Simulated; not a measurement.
# LiVS₂: magnetic order against temperature

LiVS₂ (space group P3̄m1, No. 164), a = 3.380 Å and c = 6.138 Å. Classical Heisenberg spins (720 of them), simulated by Monte Carlo with exchange couplings computed with PBEsol with a Hubbard term (U − J = 3.2 eV on V, a chosen value on which the result depends).

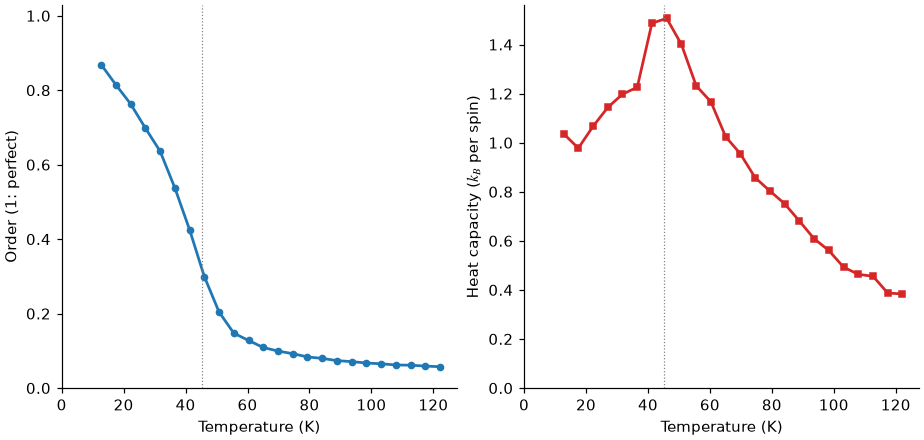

The heat capacity peaks near 45 K, where the antiferromagnetic order breaks down; the grid of temperatures makes this uncertain by some 5 K. Mean-field theory with the same couplings puts the transition at 105 K, about 130 % higher, because it leaves out the fluctuations of neighbouring spins. Couplings and temperature belong to the order that was computed; the real material may order differently. Above the peak a little order remains because the simulated piece of crystal is finite, and the scatter of the points is statistical. Towards low temperature the heat capacity tends to one k_B per spin, not to zero: the spins are classical vectors.

Run time: 23 min on 4 threads of Arm Neoverse V2, shared host (SCF, exchange couplings and bands, from a saved state, PBEsol+U, spin-polarised, LiVS2, 8 atoms, k-mesh 10×5×10, cutoff 420 eV). The earlier runs whose files it reads are not counted.
